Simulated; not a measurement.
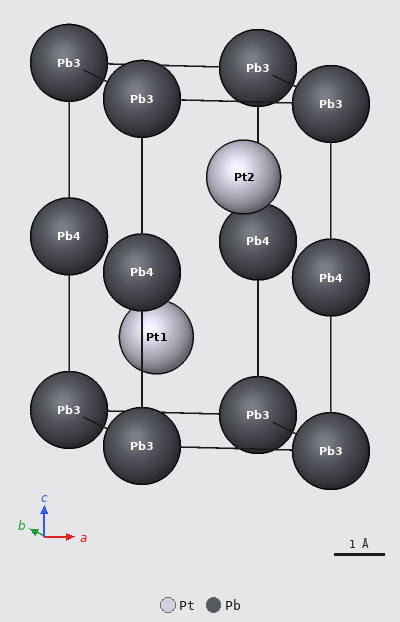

The structure as given in the input (spheres-only view of the cell of the calculation, seen slightly off an axis; atoms are numbered from 1 in the order of the input). An atom can appear more than once, as a periodic image.

## Run report: PtPb, geometry relaxation (part 1 of 2)

- system: PtPb (P6₃/mmc, 4 atoms in the cell)
- method: DFT r2SCAN, scalar-relativistic, plane waves, PAW, no spin polarisation

The structure derives from an entry of the Crystallography Open Database. Figures and captions count atoms from 1; the log counts them from 0 in places.

## Input
```yaml
crystal:
  lattice:
    - [3.8321959646, 0.0, 0.0]
    - [-1.9160979823, 3.3187790576, 0.0]
    - [0.0, 0.0, 7.1315325625]
  atoms:
    - { symbol: Pt, position: [0.3333333333, 0.6666666667, 0.25] }
    - { symbol: Pt, position: [0.6666666667, 0.3333333333, 0.75] }
    - { symbol: Pb, position: [0.0, 0.0, 0.0] }
    - { symbol: Pb, position: [0.0, 0.0, 0.5] }
basis:
  ecutwfc: 500
kpoints:
  mp_grid: { grid: [12, 12, 6] }
hamiltonian:
  xc: r2scan
scf:
  occupations: { method: gaussian, width: 0.1 }
output:
  forces: true
  stress: true
  eigenvalues: true
  write_density: true
  write_potential: true
  elf: true
  volumetric_format: npy
relax:
  adjacent_minimum: "off"
  f_tol: 0.005
  max_steps: 80
  cell: { stress_tol: 0.05 }
```

Hardware: 1 thread of Arm Neoverse V2, 24 GiB of memory available, shared host.

Launched with:
```bash
dft run input.yaml --threads 1 --pin off --max-ram 2560MiB --backend cpu --events-out ev --progress --plain --runs-dir out
```

## Log
```
Engine: dft, aarch64-unknown-linux-gnu
Pseudopotentials: kind: paw
Pseudopotential: Pt, paw, valence charge 18, recommended cutoff 500 eV (meta_gga), Pt.paw
Pseudopotential: Pb, paw, valence charge 14, recommended cutoff 500 eV (meta_gga), Pb.paw
Functional definition: r2SCAN
  parameter k0 = 0.174
  parameter k1 = 0.065
  parameter a1 = 4.9479
  exchange = r2scan_x(k0 = k0, k1 = k1, a1 = a1)
  correlation = r2scan_c
Crystal: 4 atoms, lattice volume = 90.700 Å³
Basis set: ecut = 500 eV, 2289 PW (Γ), exchange–correlation on 120×120×216 points (64 copies of the dense FFT grid, shifted against one another)
Bands: 39, of which v1, the nominal top of the filled ones, is band 32 counted from 1 (31 counted from 0)
Symmetry: 24 space group operations
Space group: P63/mmc (ITA 194), of the structure as read, at distance tolerance 4.5e-5 Å
k-points: 76 of 864
Non-local potential: Pt, projectors of the file, l = 0: 3, l = 1: 2, l = 2: 2, l = 3: 1
Non-local potential: Pb, projectors of the file, l = 0: 2, l = 1: 2, l = 2: 2, l = 3: 2
PAW form: soft (Blöchl's): semilocal exchange-correlation on the pseudo side does not see the compensation charge
PAW frozen core: Pt, regenerated for the run's functional (the file was generated under x = pbe(κ = 0.804, μ = 0.2195149727645171), c = pbe(β = 0.06672455060314922))
PAW frozen core: Pb, regenerated for the run's functional (the file was generated under x = pbe(κ = 0.804, μ = 0.2195149727645171), c = pbe(β = 0.06672455060314922))
PAW one-centre angular grid: Pt, 590 points (default); XC on 160 Gauss nodes
PAW one-centre angular grid: Pb, 590 points (default); XC on 160 Gauss nodes
Initial density: superposition of atomic densities (neutral atoms: chi_scale 0, normalization atom), corrected by the library's trained network
Initial wavefunctions: pseudopotential atomic-orbital guess
Functional: x = r2scan, c = r2scan; τ floored in thin density (d = 2e-4 eV/Å³)
SCF iter   1: F=—  HF=-48915.358536 eV  |F-HF|=—  |Δ(HF+E_count)|=         —  Δρ=1.37e-2  dr2=2.38e-1  dr2_τ=3.85e-2  ethr=1.77e-3  ⟨swp⟩=7.0  Hψ=12239  notcnv=0
preconditioner: auto → Kerker (q_TF=auto, 2.574 Å⁻¹)  [metal: Δε(μ)=0.020 eV  Ē_g=13.837 eV  σ=0.100 eV  W_gap=0.11  n_scr=22 (ndim 8)  ℏωp=27.0 eV  f_vac=0.000  D(μ)=1.98/eV (n_scr^D=10)]
SCF iter   2: F=—  HF=-48915.337079 eV  |F-HF|=—  |Δ(HF+E_count)|=   2.15e-2  Δρ=4.45e-3  dr2=1.80e-2  dr2_τ=6.64e-3  ethr=3.72e-4  ⟨swp⟩=2.0  Hψ=4450  notcnv=0  defer=140
SCF iter   3: F=—  HF=-48915.338380 eV  |F-HF|=—  |Δ(HF+E_count)|=   1.30e-3  Δρ=1.95e-3  dr2=2.47e-3  dr2_τ=6.94e-5  ethr=2.81e-5  ⟨swp⟩=2.1  Hψ=3696  notcnv=0  defer=140
SCF iter   4: F=—  HF=-48915.338751 eV  |F-HF|=—  |Δ(HF+E_count)|=   3.70e-4  Δρ=4.07e-4  dr2=1.11e-4  dr2_τ=8.46e-6  ethr=3.86e-6  ⟨swp⟩=2.9  Hψ=5239  notcnv=0  defer=140
SCF iter   5: F=—  HF=-48915.338833 eV  |F-HF|=—  |Δ(HF+E_count)|=   8.19e-5  Δρ=1.23e-4  dr2=2.16e-5  dr2_τ=1.20e-6  ethr=1.74e-7  ⟨swp⟩=2.0  Hψ=3885  notcnv=0  defer=140
SCF iter   6: F=—  HF=-48915.338842 eV  |F-HF|=—  |Δ(HF+E_count)|=   9.10e-6  Δρ=3.53e-5  dr2=1.58e-6  dr2_τ=1.32e-7  ethr=3.37e-8  ⟨swp⟩=2.0  Hψ=3771  notcnv=0  defer=140
SCF iter   7: F=-48915.338842 eV  HF=-48915.338842 eV  |F-HF|=1.59e-8  |Δ(HF+E_count)|=   1.34e-7  Δρ=8.47e-6  dr2=8.54e-8  dr2_τ=1.71e-9  ethr=1.56e-10  ⟨swp⟩=13.6  Hψ=23907  notcnv=0
SCF 1 converged in 7 iterations: F = -48915.338842 eV  dr2 = 8.54e-8
  greatest PAW one-centre occupation: 1.000 electrons in one spin orbital (limit 2), on the Pt atom at site 1 (counted from 0), in its partial waves of l = 0
relax step   1: F+E_penalty+E_count = -48915.33884168 eV  Δ(F+E_penalty+E_count) = +0.000e0 eV  max|allowed force component| = 2.082e-17 eV/Å  Δτ_max = 0.0000 Å  P = +0.390 GPa  Ω = 90.700 Å³  (7 SCF iters, dr2 threshold 1.00e-7 eV, accepted)
Crystal: 4 atoms, lattice volume = 91.607 Å³
Initial density: handed on by an earlier stage of this run
Initial wavefunctions: those handed on with the density
iter 1 solved again at ethr=1.52e-6 eV; its pass at ethr=3.10e-3 eV (dr2=9.72e-4 eV) is discarded
SCF iter   1: F=—  HF=-48915.324101 eV  |F-HF|=—  |Δ(HF+E_count)|=         —  Δρ=9.56e-4  dr2=1.00e-3  dr2_τ=1.15e-2  ethr=1.52e-6  ⟨swp⟩=2.7  Hψ=16238  notcnv=0
preconditioner: auto → Kerker (q_TF=auto, 2.570 Å⁻¹)  [metal: Δε(μ)=0.014 eV  Ē_g=13.715 eV  σ=0.100 eV  W_gap=0.08  n_scr=22 (ndim 8)  ℏωp=26.9 eV  f_vac=0.000  D(μ)=1.97/eV (n_scr^D=10)]
SCF iter   2: F=—  HF=-48915.338466 eV  |F-HF|=—  |Δ(HF+E_count)|=   1.44e-2  Δρ=5.02e-4  dr2=2.06e-4  dr2_τ=9.28e-5  ethr=1.52e-6  ⟨swp⟩=2.0  Hψ=5276  notcnv=0
SCF iter   3: F=—  HF=-48915.338473 eV  |F-HF|=—  |Δ(HF+E_count)|=   7.48e-6  Δρ=2.97e-4  dr2=5.83e-5  dr2_τ=2.63e-6  ethr=3.22e-7  ⟨swp⟩=1.3  Hψ=3079  notcnv=0
SCF iter   4: F=—  HF=-48915.338499 eV  |F-HF|=—  |Δ(HF+E_count)|=   2.54e-5  Δρ=1.55e-4  dr2=3.12e-5  dr2_τ=2.34e-6  ethr=9.10e-8  ⟨swp⟩=2.9  Hψ=5241  notcnv=0
SCF iter   5: F=—  HF=-48915.338494 eV  |F-HF|=—  |Δ(HF+E_count)|=   4.92e-6  Δρ=4.77e-5  dr2=3.47e-6  dr2_τ=7.10e-8  ethr=4.88e-8  ⟨swp⟩=2.2  Hψ=3652  notcnv=0
SCF iter   6: F=-48915.338493 eV  HF=-48915.338494 eV  |F-HF|=1.22e-7  |Δ(HF+E_count)|=   3.87e-7  Δρ=1.38e-5  dr2=2.54e-7  dr2_τ=1.06e-8  ethr=6.25e-10  ⟨swp⟩=9.2  Hψ=22078  notcnv=0
SCF 2 converged in 6 iterations: F = -48915.338493 eV  dr2 = 2.54e-7
relax step   2: F+E_penalty+E_count = -48915.33849338 eV  Δ(F+E_penalty+E_count) = +3.483e-4 eV  max|allowed force component| = 2.197e-17 eV/Å  Δτ_max = 0.0000 Å  P = -0.648 GPa  Ω = 91.607 Å³  energy of the carried Pulay correction = -1.593e-4 eV  (6 SCF iters, dr2 threshold 4.00e-7 eV, rejected (line search))
Crystal: 4 atoms, lattice volume = 90.983 Å³
iter 1 solved again at ethr=7.30e-7 eV; its pass at ethr=3.10e-3 eV (dr2=4.67e-4 eV) is discarded
SCF iter   1: F=—  HF=-48915.334274 eV  |F-HF|=—  |Δ(HF+E_count)|=         —  Δρ=6.19e-4  dr2=4.17e-4  dr2_τ=4.17e-3  ethr=7.30e-7  ⟨swp⟩=3.0  Hψ=14814  notcnv=0
preconditioner: auto → Kerker (q_TF=auto, 2.573 Å⁻¹)  [metal: Δε(μ)=0.024 eV  Ē_g=13.767 eV  σ=0.100 eV  W_gap=0.13  n_scr=22 (ndim 8)  ℏωp=27.0 eV  f_vac=0.000  D(μ)=1.97/eV (n_scr^D=10)]
SCF iter   2: F=—  HF=-48915.339723 eV  |F-HF|=—  |Δ(HF+E_count)|=   5.45e-3  Δρ=2.94e-4  dr2=6.75e-5  dr2_τ=3.79e-5  ethr=6.51e-7  ⟨swp⟩=2.0  Hψ=5251  notcnv=0
SCF iter   3: F=—  HF=-48915.339721 eV  |F-HF|=—  |Δ(HF+E_count)|=   1.27e-6  Δρ=1.66e-4  dr2=1.47e-5  dr2_τ=9.71e-7  ethr=1.06e-7  ⟨swp⟩=1.7  Hψ=3208  notcnv=0
SCF iter   4: F=—  HF=-48915.339728 eV  |F-HF|=—  |Δ(HF+E_count)|=   6.42e-6  Δρ=8.20e-5  dr2=8.46e-6  dr2_τ=6.76e-7  ethr=2.30e-8  ⟨swp⟩=2.0  Hψ=5249  notcnv=0
SCF iter   5: F=—  HF=-48915.339724 eV  |F-HF|=—  |Δ(HF+E_count)|=   3.61e-6  Δρ=2.31e-5  dr2=7.80e-7  dr2_τ=1.47e-8  ethr=1.32e-8  ⟨swp⟩=2.2  Hψ=3944  notcnv=0
SCF iter   6: F=—  HF=-48915.339729 eV  |F-HF|=—  |Δ(HF+E_count)|=   4.91e-6  Δρ=4.53e-6  dr2=3.29e-8  dr2_τ=8.39e-10  ethr=1.22e-9  ⟨swp⟩=2.0  Hψ=3711  notcnv=0
SCF iter   7: F=—  HF=-48915.339729 eV  |F-HF|=—  |Δ(HF+E_count)|=   2.31e-9  Δρ=1.17e-6  dr2=1.36e-9  dr2_τ=7.63e-11  ethr=5.14e-11  ⟨swp⟩=2.1  Hψ=3997  notcnv=0
SCF iter   8: F=—  HF=-48915.339729 eV  |F-HF|=—  |Δ(HF+E_count)|=  6.55e-10  Δρ=3.62e-7  dr2=9.03e-11  dr2_τ=7.44e-12  ethr=2.13e-12  ⟨swp⟩=2.0  Hψ=4712  notcnv=0
SCF iter   9: F=-48915.339729 eV  HF=-48915.339729 eV  |F-HF|=7.28e-12  |Δ(HF+E_count)|=  2.18e-11  Δρ=8.41e-8  dr2=6.89e-12  dr2_τ=3.83e-13  ethr=1.00e-12  ⟨swp⟩=7.2  Hψ=14961  notcnv=0
SCF 3 converged in 9 iterations: F = -48915.339729 eV  dr2 = 6.89e-12
relax step   3: F+E_penalty+E_count = -48915.33972905 eV  Δ(F+E_penalty+E_count) = -8.874e-4 eV  max|allowed force component| = 8.095e-18 eV/Å  Δτ_max = 0.0000 Å  P = +0.023 GPa  Ω = 90.983 Å³  energy of the carried Pulay correction = -5.229e-5 eV  (9 SCF iters, accepted)
Crystal: 4 atoms, lattice volume = 90.944 Å³
iter 1 solved again at ethr=2.04e-7 eV; its pass at ethr=3.10e-3 eV (dr2=1.30e-4 eV) is discarded
SCF iter   1: F=—  HF=-48915.337573 eV  |F-HF|=—  |Δ(HF+E_count)|=         —  Δρ=2.04e-4  dr2=4.44e-5  dr2_τ=2.42e-3  ethr=2.04e-7  ⟨swp⟩=3.1  Hψ=15769  notcnv=0
preconditioner: auto → Kerker (q_TF=auto, 2.573 Å⁻¹)  [metal: Δε(μ)=0.038 eV  Ē_g=13.765 eV  σ=0.100 eV  W_gap=0.21  n_scr=22 (ndim 8)  ℏωp=27.0 eV  f_vac=0.000  D(μ)=1.95/eV (n_scr^D=10)]
SCF iter   2: F=—  HF=-48915.340009 eV  |F-HF|=—  |Δ(HF+E_count)|=   2.44e-3  Δρ=1.81e-4  dr2=2.58e-5  dr2_τ=1.45e-6  ethr=6.93e-8  ⟨swp⟩=3.0  Hψ=6023  notcnv=0
SCF iter   3: F=—  HF=-48915.340021 eV  |F-HF|=—  |Δ(HF+E_count)|=   1.18e-5  Δρ=1.21e-4  dr2=1.37e-5  dr2_τ=3.30e-7  ethr=4.03e-8  ⟨swp⟩=1.0  Hψ=2965  notcnv=0
SCF iter   4: F=—  HF=-48915.340026 eV  |F-HF|=—  |Δ(HF+E_count)|=   5.56e-6  Δρ=4.37e-5  dr2=2.95e-6  dr2_τ=4.81e-8  ethr=2.14e-8  ⟨swp⟩=2.4  Hψ=4262  notcnv=0
SCF iter   5: F=—  HF=-48915.340027 eV  |F-HF|=—  |Δ(HF+E_count)|=   4.19e-7  Δρ=2.55e-5  dr2=4.46e-7  dr2_τ=2.59e-8  ethr=4.61e-9  ⟨swp⟩=2.0  Hψ=4595  notcnv=0
SCF iter   6: F=—  HF=-48915.340027 eV  |F-HF|=—  |Δ(HF+E_count)|=   1.37e-7  Δρ=9.88e-6  dr2=7.79e-8  dr2_τ=3.31e-9  ethr=6.97e-10  ⟨swp⟩=2.3  Hψ=4273  notcnv=0
SCF iter   7: F=-48915.340027 eV  HF=-48915.340027 eV  |F-HF|=6.16e-9  |Δ(HF+E_count)|=   2.66e-8  Δρ=4.40e-6  dr2=1.60e-8  dr2_τ=6.21e-10  ethr=1.05e-10  ⟨swp⟩=9.6  Hψ=18901  notcnv=0
SCF 4 converged in 7 iterations: F = -48915.340027 eV  dr2 = 1.60e-8
relax step   4: F+E_penalty+E_count = -48915.34002698 eV  Δ(F+E_penalty+E_count) = -2.979e-4 eV  max|allowed force component| = 3.759e-17 eV/Å  Δτ_max = 0.0000 Å  P = -0.038 GPa  Ω = 90.944 Å³  energy of the carried Pulay correction = -5.250e-5 eV  (7 SCF iters, dr2 threshold 6.70e-8 eV, accepted)
Initial wavefunctions: pseudopotential atomic-orbital guess (no wavefunctions were taken with the density)
iter 1 solved again at ethr=4.18e-8 eV; its pass at ethr=3.10e-3 eV (dr2=2.68e-5 eV) is discarded
SCF iter   1: F=—  HF=-48915.340054 eV  |F-HF|=—  |Δ(HF+E_count)|=         —  Δρ=6.77e-5  dr2=1.10e-7  dr2_τ=2.79e-7  ethr=4.18e-8  ⟨swp⟩=3.8  Hψ=20528  notcnv=0
preconditioner: auto → Kerker (q_TF=auto, 2.573 Å⁻¹)  [metal: Δε(μ)=0.043 eV  Ē_g=13.765 eV  σ=0.100 eV  W_gap=0.24  n_scr=22 (ndim 8)  ℏωp=27.0 eV  f_vac=0.000  D(μ)=1.94/eV (n_scr^D=10)]
SCF iter   2: F=—  HF=-48915.340080 eV  |F-HF|=—  |Δ(HF+E_count)|=   2.58e-5  Δρ=3.43e-5  dr2=3.21e-8  dr2_τ=2.82e-7  ethr=1.72e-10  ⟨swp⟩=2.1  Hψ=5158  notcnv=0
SCF iter   3: F=—  HF=-48915.340088 eV  |F-HF|=—  |Δ(HF+E_count)|=   8.39e-6  Δρ=1.29e-6  dr2=1.82e-9  dr2_τ=2.42e-10  ethr=5.01e-11  ⟨swp⟩=2.0  Hψ=4613  notcnv=0
SCF iter   4: F=—  HF=-48915.340088 eV  |F-HF|=—  |Δ(HF+E_count)|=  4.44e-10  Δρ=6.71e-7  dr2=4.15e-10  dr2_τ=7.06e-11  ethr=2.85e-12  ⟨swp⟩=2.0  Hψ=3883  notcnv=0
SCF iter   5: F=—  HF=-48915.340088 eV  |F-HF|=—  |Δ(HF+E_count)|=   1.03e-9  Δρ=1.83e-7  dr2=4.59e-11  dr2_τ=3.25e-12  ethr=1.00e-12  ⟨swp⟩=2.4  Hψ=4317  notcnv=0
SCF iter   6: F=-48915.340088 eV  HF=-48915.340088 eV  |F-HF|=1.46e-11  |Δ(HF+E_count)|=  2.18e-11  Δρ=4.94e-8  dr2=3.44e-12  dr2_τ=1.16e-13  ethr=1.00e-12  ⟨swp⟩=7.4  Hψ=15297  notcnv=0
SCF 5 converged in 6 iterations: F = -48915.340088 eV  dr2 = 3.44e-12
relax step   5: F+E_penalty+E_count = -48915.34008823 eV  Δ(F+E_penalty+E_count) = -6.125e-5 eV  max|allowed force component| = 3.672e-17 eV/Å  Δτ_max = 0.0000 Å  P = -0.038 GPa  Ω = 90.944 Å³  stress off target by 4.93e-2 GPa  SCF on the basis re-selected at this cell (its energy is not comparable with the rows above)  (6 SCF iters)
```

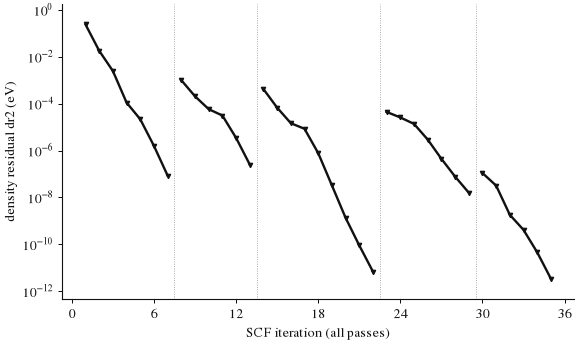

Convergence of the self-consistent field: density residual dr2 against the SCF iteration. The dotted lines part the SCF passes of the relaxation: geometry steps, rejected trials and re-solves on a re-selected basis. The 5 passes take 6 to 9 iterations each, 35 in all.

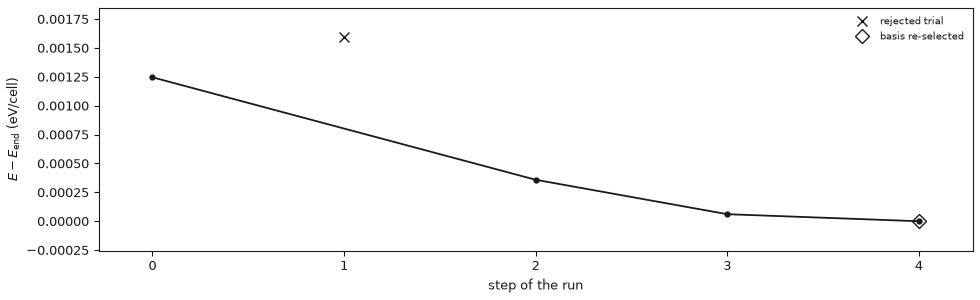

Progress of the relaxation, step by step (the first geometry is step 0 here and step 1 in the log).

Run time: the r2SCAN cell relaxation behind this (4 atoms in its input) took 3 min (wall time) on one thread of Arm Neoverse V2. The machine was shared, and the program was a development build.
